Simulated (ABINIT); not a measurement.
# A GW chain in ABINIT: MgO (P6_3/mmc), part 3 of 3

Aim: the G0W0 gap of MgO (P6_3/mmc) on LDA, step by step.

ABINIT 10.8.3; LDA and many-body steps on it, plane waves. Known limits of the many-body steps: not at the basis limit; coarse k mesh.

So far. Step 4 (Empty states on the mesh, 3×3×4 mesh, 155 bands): On this mesh the gap is 3.366 eV. Step 5 (Screening, 3×3×4 mesh, 147 bands, screening to 225.9 eV): Local fields lower ε∞ by 8 %. On a Γ-centred mesh this coarse the value itself is usually too large, while a short band sum pulls it down.

### 6. Self-energy, 3×3×4 mesh, 147 bands, screening to 225.9 eV

The self-energy is evaluated for the states that the input lists, and the levels follow from it, in one-shot runs by the linearised quasiparticle equation.

This step: G0W0 on LDA, plane waves, norm-conserving pseudopotentials.

File run.abi:

```
acell 3*1.0 Angstrom
rprim 
  3.486377862706 0.000000000024 0.000000000000
  -1.743188931373 3.019291796283 0.000000000000
  0.000000000000 0.000000000000 4.178041220000
ntypat 2
znucl 12 8
natom 4
typat 1 1 2 2
xred 
  0.666666666667 0.333333333333 0.750000000000
  0.333333333333 0.666666666667 0.250000000000
  0.666666666667 0.333333333333 0.250000000000
  0.333333333333 0.666666666667 0.750000000000
pp_dirpath "pseudos"
pseudos "Mg.upf, O.upf"
ecut 38
ngkpt 3 3 4
nshiftk 1
shiftk 0 0 0
kptopt 1
chksymbreak 0
istwfk *1
occopt 1
irdwfk 1
optdriver 4
nband 147
gwcalctyp 0
ecutsigx 38
symsigma 1
nkptgw 2
kptgw 
  0.0000000000 0.0000000000 0.0000000000
  0.0000000000 0.0000000000 0.5000000000
bdgw 
  14 18
  13 18
ecuteps 8.3
irdscr 1
ppmodel 1
indata_prefix "in"
outdata_prefix "out"
tmpdata_prefix "tmp"
```

The run is started by

```sh
OMP_NUM_THREADS=1 mpirun -n 4 abinit run.abi > log
```

Numbers of over 12 decimals in the logs are rounded to 6 here.

Log:

```text
.Version 10.8.3 of ABINIT. v10.8.2 released Aug 2026.

 Symmetries : space group P6_3/m m c (#194); Bravais hP (primitive hexag.)
[... echo of the input left out ...]
== DATASET  1 ==================================================================
-   mpi_nproc: 4, omp_nthreads: 1 (-1 if OMP is not activated)

--- !DatasetInfo
iteration_state: {dtset: 1, }
dimensions: {natom: 4, nkpt: 9, mband: 147, nsppol: 1, nspinor: 1, nspden: 1, mpw: 3333, }
cutoff_energies: {ecut:  38.0, pawecutdg:  -1.0, }
electrons: {nelect:   3.20000000E+01, charge:   0.00000000E+00, occopt:   1.00000000E+00, tsmear:   1.00000000E-02, }

 SIGMA: Calculation of the GW corrections

 Based on a program developped by R.W. Godby, V. Olevano, G. Onida, and L. Reining.
 Incorporated in ABINIT by V. Olevano, G.-M. Rignanese, and M. Torrent.
.Using double precision arithmetic ; gwpc =  8

[... cell and pseudopotentials left out ...]
--------------------------------------------------------------------------------

 ==== K-mesh for the wavefunctions ====
 Number of points in the irreducible wedge :     9
[... list of points left out ...]
 Together with 24 symmetry operations and time-reversal symmetry
 yields    36 points in the full Brillouin Zone.

 ==== Q-mesh for screening function ====
 Number of points in the irreducible wedge :     9
[... list of points left out ...]
 Together with 24 symmetry operations and time-reversal symmetry
 yields    36 points in the full Brillouin Zone.

 vcoul_init : cutoff-mode = AUXILIARY_FUNCTION
 q-points for optical limit:   1
     1)      0.000010    0.000020    0.000030
 setmesh: FFT mesh size selected  =    36x   36x   48
          total number of points  =        62208

 Number of electrons calculated from density =   32.0000; Expected =   32.0000
 average of density, n =  0.107820
 r_s =    1.3034
 omega_plasma =   31.6742 [eV]

 === KS Band Gaps ===
  >>>> For spin  1
   Minimum direct gap =   3.3664 [eV], located at k-point      :   0.0000  0.0000  0.0000
   Fundamental gap    =   3.3664 [eV], Top of valence bands at :   0.0000  0.0000  0.0000
                                       Bottom of conduction at :   0.0000  0.0000  0.0000
 SIGMA fundamental parameters:
 PLASMON POLE MODEL  1
 number of plane-waves for SigmaX                 3327
 number of plane-waves for SigmaC and W            341
 number of plane-waves for wavefunctions          3327
 number of bands                                   147
 number of independent spin polarizations            1
 number of spinorial components                      1
 number of k-points in IBZ                           9
 number of q-points in IBZ                           9
 number of symmetry operations                      24
 number of k-points in BZ                           36
 number of q-points in BZ                           36
 number of frequencies for dSigma/dE                 9
 frequency step for dSigma/dE [eV]                0.25
 number of omega for Sigma on real axis              0
 max omega for Sigma on real axis  [eV]           0.00
 zcut for avoiding poles [eV]                     0.10

 EPSILON^-1 parameters (SCR file):
 dimension of the eps^-1 matrix on file            341
 dimension of the eps^-1 matrix used               341
 number of plane-waves for wavefunctions          3327
 number of bands                                   147
 number of q-points in IBZ                           9
 number of frequencies                               2
 number of real frequencies                          1
 number of imag frequencies                          1

 matrix elements of self-energy operator (all in [eV])

 Perturbative Calculation

--- !SelfEnergy_ee
iteration_state: {dtset: 1, }
kpoint     : [   0.000,    0.000,    0.000, ]
spin       : 1
KS_gap     :    3.366
QP_gap     :    5.698
Delta_QP_KS:    2.332
data: !SigmaeeData |
     Band     E0 <VxcDFT>   SigX SigC(E0)      Z dSigC/dE  Sig(E)    E-E0       E
       14   2.123 -18.920 -24.451   3.923   0.798  -0.253 -20.204  -1.283   0.839
       15   2.123 -18.920 -24.451   3.923   0.798  -0.253 -20.204  -1.283   0.839
       16   2.920 -19.927 -25.206   3.848   0.800  -0.251 -21.071  -1.144   1.776
       17   6.286 -11.373  -6.894  -3.094   0.858  -0.166 -10.186   1.188   7.474
       18  12.186 -10.863  -5.032  -3.928   0.865  -0.156  -9.216   1.646  13.833

--- !SelfEnergy_ee
iteration_state: {dtset: 1, }
kpoint     : [   0.000,    0.000,    0.500, ]
spin       : 1
KS_gap     :    7.649
QP_gap     :   10.408
Delta_QP_KS:    2.758
data: !SigmaeeData |
     Band     E0 <VxcDFT>   SigX SigC(E0)      Z dSigC/dE  Sig(E)    E-E0       E
       13   1.635 -18.628 -24.305   4.001   0.797  -0.255 -19.963  -1.335   0.300
       14   1.635 -18.628 -24.305   4.001   0.797  -0.255 -19.963  -1.335   0.300
       15   1.635 -18.628 -24.305   4.001   0.797  -0.255 -19.963  -1.335   0.300
       16   1.635 -18.628 -24.305   4.001   0.797  -0.255 -19.963  -1.335   0.300
       17   9.284 -12.548  -7.592  -3.275   0.846  -0.181 -11.125   1.423  10.707
       18   9.284 -12.548  -7.592  -3.275   0.846  -0.181 -11.125   1.423  10.707

== END DATASET(S) ==============================================================
================================================================================

 -outvars: echo values of variables after computation  --------
           etotal      0.0000000000E+00
            nband         147
             nkpt           9
          spgroup         194
 [... the other variables as echoed above ...]

 Calculation completed.
```

It took 23 s on 4 MPI ranks of Arm Neoverse V1, shared host; peak memory 1.1 GiB.

Numbers from this step:

| Quantity | Value |
| --- | --- |
| G0W0 gap on the points computed | 5.698 eV |
| starting gap on the mesh | 3.366 eV |
| k of the valence top | 0, 0, 0 |
| k of the conduction bottom | 0, 0, 0 |
| Z at the valence top | 0.8 |
| Z at the conduction bottom | 0.858 |
| least direct G0W0 gap on the computed points | 5.698 eV |

The gap on the mesh goes from 3.37 eV to 5.70 eV, a correction of +2.33 eV.

Limits: finite bands, cutoff and mesh; coarse k mesh. v1 is the top filled band, c1 the lowest empty one. Levels before and after the correction, in eV, zero at the valence-band top of each column:

```csv
,conduction bottom,valence top
Kohn-Sham,3.37,0.00
G0W0,5.70,0.00
```

```csv
,level,energy (eV)
Kohn-Sham,Γ v3-v2,-0.797
Kohn-Sham,Γ v1,0.000
Kohn-Sham,Γ c1,3.366
Kohn-Sham,Γ c2,9.266
G0W0,Γ v3-v2,-0.937
G0W0,Γ v1,0.000
G0W0,Γ c1,5.698
G0W0,Γ c2,12.057
```

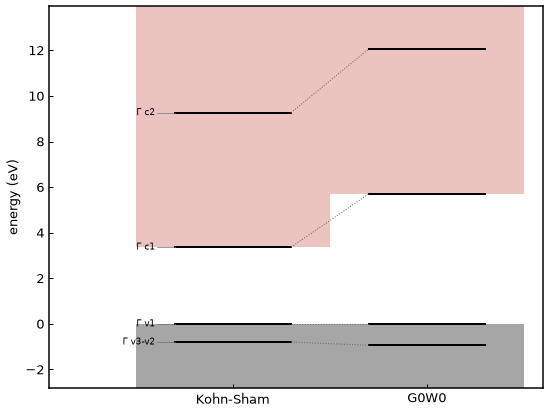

Levels before and after the correction. Shaded: valence and conduction bands.

### 7. Where the time went

Times are wall times on 4 MPI ranks of Arm Neoverse V1, shared host, good to a factor of about two.

```csv
step,time,share,memory (GiB)
ground state,20 s,10 %,0.32
bands along the symmetry lines,23 s,11 %,0.35
empty states on the mesh,80 s,40 %,2.6
screening,57 s,28 %,0.99
self-energy,23 s,11 %,1.1
```

### 8. What came out

* LDA gap: 3.37 eV, direct
* G0W0 gap on the mesh: 5.70 eV
* GW settings: 3×3×4 mesh, 147 bands, screening to 225.9 eV, Godby-Needs plasmon pole
* known limits: not at the basis limit; coarse k mesh

What this shows: G0W0 moves the gap on the mesh from 3.37 eV to 5.70 eV (+2.33 eV), with Z of 0.80 and 0.86 at the edges. Local fields lower the RPA ε∞ on this mesh from 3.24 to 2.99; a Γ-centred mesh this coarse tends to raise both, most where the direct gap is narrow, while a short band sum lowers them. Only 2 of the mesh's irreducible points were corrected, so a valley elsewhere could overtake. Bands and cutoff are finite, so the gap is not at the basis limit. The miss can reach some tenths of an eV and take either sign; the mesh is an error of its own. In the G0W0 run levels were corrected at 2 k points alone, so a gap called «on the mesh» is the least over those, and an edge elsewhere would be missed. The 3×3×4 mesh is coarse for this cell, which bears on the long-range parts of exchange and screening.

[Paths, hosts, dates, memory and timing lines, banners, echoed tables and standing remarks are left out of the program output.]

[Logs are printed without paths, hosts, clocks, repeated set-up lines and the standing remarks that a program may print on its own settings, such as how far it seeks lower states.]

[Runs of the session that timed out or met a known fault of the program may be left out.]

[Hosts, paths, dates, database ids (printed as entryN), source tags and the programs' standing remarks are cut or masked in the printed files.]

[G0W0 gaps are taken among the corrected bands and points alone; a level outside them can change the order at an edge.]

[Where the unnamed code stands beside ABINIT at settings called matched, ABINIT's density can come from a denser mesh and the files from another edition; pairs whose starting gaps differed by over 0.03 eV were left out, so agreement reads better than it is.]
